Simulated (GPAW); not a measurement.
# GdO (F-43m) in GPAW: convergence with density grid spacing (A)

Aim: find how far density grid spacing (A) must go before the results for GdO settle, at PBE. This setting moves, with any that are tied to it; all else stays.

All numbers are computed with GPAW 26.7.0; they aren't measurements. Logs are shortened: lines on timing, memory, paths and dates and some standing lists are left out, and cuts for length are marked. The log counts tension as positive stress, the text compression.

### 1 Starting point

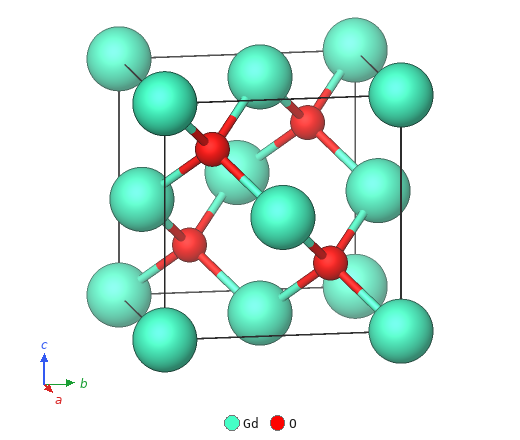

The structure, seen slightly off an axis (gadolinium teal, oxygen red).

### 2 With density grid spacing (A) 0.24

Input file run.py:

```python
from ase.dft.bandgap import bandgap
from ase.io import read, write
from ase.units import GPa
from gpaw import GPAW, PW

atoms = read('GdO.xyz')
atoms.set_initial_magnetic_moments([7.0, 0.0])

calc = GPAW(mode=PW(800),
            h=0.24,
            xc='PBE',
            kpts={'size': (7, 7, 7), 'gamma': True},
            occupations={'name': 'fermi-dirac', 'width': 0.05},
            nbands=25,
            convergence={'density': 1e-05, 'energy': 1e-05},
            maxiter=100,
            txt='gpaw.txt')
atoms.calc = calc
energy = atoms.get_potential_energy()
forces = atoms.get_forces()
stress = atoms.get_stress()
calc.write('gs.gpw')
write('result.traj', atoms)
print(f'Energy: {energy:.6f} eV')
print('Forces (eV/A):')
print(forces.round(4))
print('Stress (GPa):', (stress / GPa).round(3))
print('Moments:', calc.get_magnetic_moments().round(3))
print('Fermi level:', round(calc.get_fermi_level(), 4), 'eV')
print(f'Gap: {bandgap(calc)[0]:.4f} eV, direct: {bandgap(calc, direct=True)[0]:.4f} eV')
```

Input file GdO.xyz:

```xyz
2
Lattice="0.0000000000 2.7000000000 2.7000000000 2.7000000000 0.0000000000 2.7000000000 2.7000000000 2.7000000000 0.0000000000" Properties=species:S:1:pos:R:3 pbc="T T T"
Gd     0.0000000000      0.0000000000      0.0000000000
O      4.0500000000      4.0500000000      4.0500000000
```

Potentials or basis: GPAW PAW data sets (gpaw-data 1.2.1), pw.

Started as:

```sh
OMP_NUM_THREADS=1 python run.py
```

It took 3.2 s on 1 thread of Arm Neoverse N1, shared host; peak memory 0.15 GiB.

The input was rejected before any iteration.

### 3 With density grid spacing (A) 0.2

run.py: that of step 2 with these lines changed.

```diff
@@ -9,3 +9,3 @@
 calc = GPAW(mode=PW(800),
-            h=0.24,
+            h=0.2,
             xc='PBE',
```

GdO.xyz is that of step 2.

Potentials or basis: GPAW PAW data sets (gpaw-data 1.2.1), pw.

Started as:

```sh
OMP_NUM_THREADS=1 python run.py
```

It took 80 s on 1 thread of Arm Neoverse N1, shared host; peak memory 0.2 GiB.

What came out:

| Property | Result |
| --- | --- |
| Free energy | -24.2668 eV |
| Pressure | -0.4 GPa |
| Band gap on the k mesh | none (metal or under the smearing width) |
| Net moment | 7.60 μB per cell |
| Site moments | Gd +6.92; O -0.01 μB |

### 4 With density grid spacing (A) 0.17

run.py: that of step 3 with these lines changed.

```diff
@@ -9,3 +9,3 @@
 calc = GPAW(mode=PW(800),
-            h=0.2,
+            h=0.17,
             xc='PBE',
```

GdO.xyz is that of step 3.

Started as:

```sh
OMP_NUM_THREADS=1 python run.py
```

It took 2.1 min on 1 thread of Arm Neoverse N1, shared host; peak memory 0.21 GiB.

Results:

```
Free energy            : -24.2564 eV
Pressure               : -0.5 GPa
Band gap on the k mesh : none (metal or under the smearing width)
Net moment             : 7.60 μB per cell
Site moments           : Gd +6.92; O -0.01 μB
```

### 5 With density grid spacing (A) 0.15

run.py: that of step 4 with these lines changed.

```diff
@@ -9,3 +9,3 @@
 calc = GPAW(mode=PW(800),
-            h=0.17,
+            h=0.15,
             xc='PBE',
```

GdO.xyz is that of step 4.

Started as:

```sh
OMP_NUM_THREADS=1 python run.py
```

Run time: 2.7 min. Hardware: 1 thread of Arm Neoverse N1, shared host; peak memory 0.23 GiB.

It converged, with:

* Free energy: -24.2558 eV
* Pressure: -0.6 GPa
* Band gap on the k mesh: none (metal or under the smearing width)
* Net moment: 7.60 μB per cell
* Site moments: Gd +6.92; O -0.01 μB

### 6 With density grid spacing (A) 0.13

run.py: that of step 5 with these lines changed.

```diff
@@ -9,3 +9,3 @@
 calc = GPAW(mode=PW(800),
-            h=0.15,
+            h=0.13,
             xc='PBE',
```

GdO.xyz is that of step 5.

Potentials or basis: GPAW PAW data sets (gpaw-data 1.2.1), pw.

Started as:

```sh
OMP_NUM_THREADS=1 python run.py
```

It took 3.5 min on 1 thread of Arm Neoverse N1, shared host; peak memory 0.26 GiB.

Results (log left out):

| Quantity | Value |
| --- | --- |
| Free energy | -24.2556 eV |
| Pressure | -0.6 GPa |
| Band gap on the k mesh | none (metal or under the smearing width) |
| Net moment | 7.60 μB per cell |
| Site moments | Gd +6.92; O -0.01 μB |

### 7 With density grid spacing (A) 0.11

run.py: that of step 6 with these lines changed.

```diff
@@ -9,3 +9,3 @@
 calc = GPAW(mode=PW(800),
-            h=0.13,
+            h=0.11,
             xc='PBE',
```

GdO.xyz is that of step 6.

Started as:

```sh
OMP_NUM_THREADS=1 python run.py
```

Wall time 5.4 min (1 thread of Arm Neoverse N1, shared host); peak memory 0.3 GiB.

It converged, with:

```
Free energy            : -24.2555 eV
Pressure               : -0.6 GPa
Band gap on the k mesh : none (metal or under the smearing width)
Net moment             : 7.60 μB per cell
Site moments           : Gd +6.92; O -0.01 μB
```

### 8 With density grid spacing (A) 0.09

run.py: that of step 7 with these lines changed.

```diff
@@ -9,3 +9,3 @@
 calc = GPAW(mode=PW(800),
-            h=0.11,
+            h=0.09,
             xc='PBE',
```

GdO.xyz is that of step 7.

Potentials or basis: GPAW PAW data sets (gpaw-data 1.2.1), pw.

Started as:

```sh
OMP_NUM_THREADS=1 python run.py
```

gpaw.txt:

```text
__  _  _
 | _ |_)|_||  |
 |__||  | ||/\| - 26.7.0

Input parameters:
  mode=PW(ecut=800.0),
  convergence={'density': 1e-05, 'energy': 1e-05},
  h=0.09,
  kpts=MonkhorstPack(size=(7, 7, 7), gamma=True),
  maxiter=100,
  nbands=25,
  occupations=Occupations(name='fermi-dirac', width=0.05),
  xc=XC(name='PBE')

Diagonalizing LCAO Hamiltonian
Converting LCAO to pw mode

                    O

       Gd

Atoms  # Å, Bohr magnetons
|   | symbol |        x |        y |        z |    initial magnetic moments |
|---|--------|----------|----------|----------|-----------------------------|
| 0 |     Gd | 0.000000 | 0.000000 | 0.000000 | ( 0.0000,  0.0000,  7.0000) |
| 1 |      O | 4.050000 | 4.050000 | 4.050000 | ( 0.0000,  0.0000,  0.0000) |

Unit cell  # Å
| periodic |        x |        y |        z |  lengths |    angles |
|----------|----------|----------|----------|----------|-----------|
|      yes | 0.000000 | 2.700000 | 2.700000 | 3.818377 | 60.000000 |
|      yes | 2.700000 | 0.000000 | 2.700000 | 3.818377 | 60.000000 |
|      yes | 2.700000 | 2.700000 | 0.000000 | 3.818377 | 60.000000 |

Number of symmetries: 24
Symmetry operations  # r_c * U_cc + t_c -> r_c
|    | kind |            matrix            |
|----|------|------------------------------|
|  0 |  E   |  1, 0, 0,  0, 1, 0,  0, 0, 1 |
|  1 |  σ   |  1, 0, 0,  0, 0, 1,  0, 1, 0 |
|  2 |  σ   |  1, 0,-1,  0, 1,-1,  0, 0,-1 |
|  3 |  C3  |  1, 0,-1,  0, 0,-1,  0, 1,-1 |
|  4 |  C3  |  1,-1, 0,  0,-1, 1,  0,-1, 0 |
|  5 |  σ   |  1,-1, 0,  0,-1, 0,  0,-1, 1 |
|  6 |  σ   |  0, 1, 0,  1, 0, 0,  0, 0, 1 |
|  7 |  C3  |  0, 1, 0,  0, 0, 1,  1, 0, 0 |
|  8 |  C2  |  0, 1,-1,  1, 0,-1,  0, 0,-1 |
|  9 |  S4  |  0, 1,-1,  0, 0,-1,  1, 0,-1 |
| 10 |  C3  |  0, 0, 1,  1, 0, 0,  0, 1, 0 |
| 11 |  σ   |  0, 0, 1,  0, 1, 0,  1, 0, 0 |
| 12 |  S4  |  0, 0,-1,  1, 0,-1,  0, 1,-1 |
| 13 |  C3  |  0, 0,-1,  0, 1,-1,  1, 0,-1 |
| 14 |  S4  |  0,-1, 1,  1,-1, 0,  0,-1, 0 |
| 15 |  C2  |  0,-1, 1,  0,-1, 0,  1,-1, 0 |
| 16 |  C3  |  0,-1, 0,  1,-1, 0,  0,-1, 1 |
| 17 |  S4  |  0,-1, 0,  0,-1, 1,  1,-1, 0 |
| 18 |  S4  | -1, 1, 0, -1, 0, 1, -1, 0, 0 |
| 19 |  C3  | -1, 1, 0, -1, 0, 0, -1, 0, 1 |
| 20 |  C3  | -1, 0, 1, -1, 1, 0, -1, 0, 0 |
| 21 |  S4  | -1, 0, 1, -1, 0, 0, -1, 1, 0 |
| 22 |  σ   | -1, 0, 0, -1, 1, 0, -1, 0, 1 |
| 23 |  C2  | -1, 0, 0, -1, 0, 1, -1, 1, 0 |

BZ-sampling:
  Number of BZ points: 343
  Number of IBZ points: 20

  Monkhorst-Pack size: [7, 7, 7]
  Monkhorst-Pack shift: [0, 0, 0]

K-points  # in reciprocal-cell coordinates
|     |                                coordinates |     weight |
|-----|--------------------------------------------|------------|
|   0 | (  0.00000000,   0.00000000,   0.00000000) | 0.00291545 |
|   1 | (  0.14285714,   0.14285714,   0.00000000) | 0.01749271 |
|   2 | (  0.14285714,   0.14285714,   0.14285714) | 0.02332362 |
|   3 | (  0.28571429,   0.14285714,   0.14285714) | 0.03498542 |
|   4 | (  0.28571429,   0.28571429,   0.00000000) | 0.01749271 |
|   5 | (  0.28571429,   0.28571429,   0.14285714) | 0.06997085 |
|   6 | (  0.28571429,   0.28571429,   0.28571429) | 0.02332362 |
[... 91 lines left out ...]
  Maximum mixing coefficient: 0.75
  Old densities: 10
  SVD Regularization: 0.005
  Good broyden scale: 1.0
  Trust region scale: 1.0
  Backstep threshold: 4.0
  History deletion threshold: 6.0
  Fourier metric: weight=20.0, sigma=0.015

occupation numbers:
  Fermi-Dirac:
    width: 0.0500  # eV

poisson solver:
  ecut: 6400.0  # eV

xc functional:
  name: PBE with 2 nearest neighbor stencil

convergence criteria:
- Maximum integral of absolute [dens]ity change: 1e-05 electrons / valence electron
- Maximum [total energy] change in last 3 cyles: 1e-05 eV / valence electron
- Maximum integral of absolute [eigenst]ate change: 4e-08 eV^2 / valence electron
maximum number of iterations: 100

SCF iterations
|iter     | |      energy | eigst |  dens |  magmom |
|---------|-|-------------|-------|-------|---------|
|iter:   1| |  -36.088551 | +0.18 |       |  +6.9972|
|iter:   2| |  -27.008547 | -0.71 | -0.39 |  +6.8667|
|iter:   3| |  -25.665847 | -1.58 | -0.93 |  +6.9131|
|iter:   4| |  -24.235654 | -1.14 | -0.98 |  +7.0531|
|iter:   5| |  -24.218444 | -2.19 | -1.21 |  +7.1160|
|iter:   6| |  -24.240667 | -2.26 | -1.29 |  +7.0704|
|iter:   7| |  -24.206495 | -2.48 | -1.35 |  +7.1260|
|iter:   8| |  -24.219721 | -3.25 | -1.64 |  +7.1619|
|iter:   9| |  -24.222377 | -4.59 | -1.86 |  +7.1823|
|iter:  10| |  -24.230874 | -3.79 | -1.90 |  +7.2514|
|iter:  11| |  -24.243313 | -3.74 | -2.01 |  +7.3389|
|iter:  12| |  -24.247376 | -4.86 | -1.87 |  +7.3909|
|iter:  13| |  -24.246386 | -3.08 | -1.90 |  +7.5171|
|iter:  14| |  -24.247846 | -4.64 | -2.50 |  +7.5894|
|iter:  15| |  -24.247561 | -4.74 | -2.89 |  +7.6197|
|iter:  16| |  -24.247727 | -5.53 | -2.98 |  +7.6046|
|iter:  17| |  -24.247745c| -6.86 | -3.76 |  +7.6025|
|iter:  18| |  -24.247746c| -7.96c| -4.33 |  +7.6016|
|iter:  19| |  -24.247747c| -7.78c| -4.91 |  +7.6014|
|iter:  20| |  -24.247747c| -8.69c| -5.56c|  +7.6013|

Converged in 20 steps
Energy contributions relative to reference atoms: (reference = -308742.426226)

Energy contributions:
  Kinetic:          52.089155
  Coulomb:         -48.771995
  Zero:             -0.503141
  External:          0.000000
  Xc:              -27.054046
  Entropy:          -0.015438
  Spinorbit:         0.000000
  ----------------------------
  Free energy:     -24.255466
  Extrapolated:    -24.247747

dipole moment: (-29.499266, -29.499266, -29.499266)  # |e|*Ang

Total magnetic moment: (0.000000, 0.000000, 7.601345)

Local magnetic moments
|        x |        y |         z |
|----------|----------|-----------|
| 0.000000 | 0.000000 |  6.915337 |  # Gd   0
| 0.000000 | 0.000000 | -0.005832 |  # O    1

Fermi level: 9.198
Eigenvalues  # (at kpt = [0.000, 0.000, 0.000])
| band index |      eig [eV] | occ [0-1] |      eig [eV] | occ [0-1] |
|------------|---------------|-----------|---------------|-----------|
|          0 |       -36.444 |     1.000 |       -33.287 |     1.000 |
|        ... |               |           |               |           |
|          5 |         3.246 |     1.000 |         3.602 |     1.000 |
|          6 |         3.246 |     1.000 |         3.602 |     1.000 |
|          7 |         3.246 |     1.000 |         3.602 |     1.000 |
|          8 |         4.379 |     1.000 |         7.785 |     1.000 |
|          9 |         4.492 |     1.000 |         9.603 |     0.000 |
|         10 |         4.492 |     1.000 |         9.603 |     0.000 |
|         11 |         4.492 |     1.000 |         9.603 |     0.000 |
|         12 |         4.612 |     1.000 |         9.716 |     0.000 |
|         13 |         4.612 |     1.000 |         9.716 |     0.000 |
|         14 |         4.612 |     1.000 |         9.716 |     0.000 |
|         15 |         6.997 |     1.000 |        10.096 |     0.000 |
|         16 |        11.726 |     0.000 |        12.830 |     0.000 |
|         17 |        11.726 |     0.000 |        12.830 |     0.000 |
|         18 |        13.666 |     0.000 |        14.933 |     0.000 |
|         19 |        13.666 |     0.000 |        14.933 |     0.000 |
|        ... |               |           |               |           |
|         24 |        20.707 |     0.000 |        21.792 |     0.000 |

No gap
No difference between direct/indirect transitions

Forces  # eV/Ang
|       x |        y |       z |
|---------|----------|---------|
| 0.00000 |  0.00000 | 0.00000 |  # Gd   0
| 0.00000 | -0.00000 | 0.00000 |  # O    1

Stress tensor  # eV/Ang^3
|         x |         y |         z |
|-----------|-----------|-----------|
|  0.003462 |  0.000000 | -0.000000 |
|  0.000000 |  0.003462 | -0.000000 |
| -0.000000 | -0.000000 |  0.003462 |

# Writing to gs.gpw (mode='')
```

Run time: 11 min. Hardware: 1 thread of Arm Neoverse N1, shared host; peak memory 0.45 GiB.

What came out:

| Property | Result |
| --- | --- |
| Free energy | -24.2555 eV |
| Pressure | -0.6 GPa |
| Band gap on the k mesh | none (metal or under the smearing width) |
| Net moment | 7.60 μB per cell |
| Site moments | Gd +6.92; O -0.01 μB |

### 9 Summary

| density grid spacing (A) | energy less the tightest run, at zero smearing (meV/atom) | pressure (GPa) | SCF cycles | CPU time (s) | peak memory (GiB) |
| --- | --- | --- | --- | --- | --- |
| 0.24 | refused | - | - | - | - |
| 0.2 | -5.65 | -0.38 | 20 | 80 | 0.2 |
| 0.17 | -0.45 | -0.54 | 20 | 120 | 0.21 |
| 0.15 | -0.14 | -0.55 | 20 | 160 | 0.23 |
| 0.13 | -0.09 | -0.55 | 20 | 210 | 0.26 |
| 0.11 | -0.04 | -0.55 | 20 | 320 | 0.3 |
| 0.09 | 0.00 | -0.55 | 20 | 660 | 0.45 |

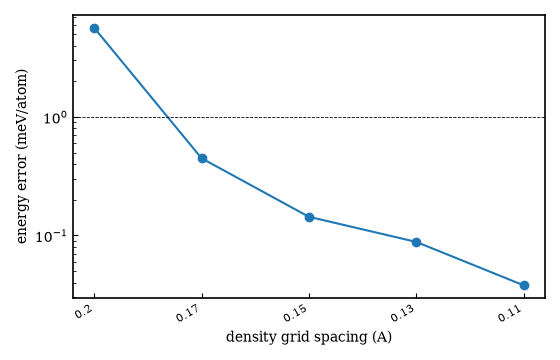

Size of the energy error against the tightest run, which is left out; errors under 0.01 meV/atom are drawn at 0.01, and the dashed line marks 1 meV/atom.

Against the tightest run, the energy stays within 1 meV/atom from 0.17 on; the pressure stays within 0.1 GPa from 0.17 on. The tightest run that finished is the yardstick and may itself not be fully converged.

Caveats: one-centre terms of the f shell are cut off; spin-orbit coupling is left out, which moves the levels of the heavy elements; a cell with one magnetic atom can't hold antiferromagnetic order, which such compounds often take; without U or exact exchange the f levels are misplaced, which can shift volumes.
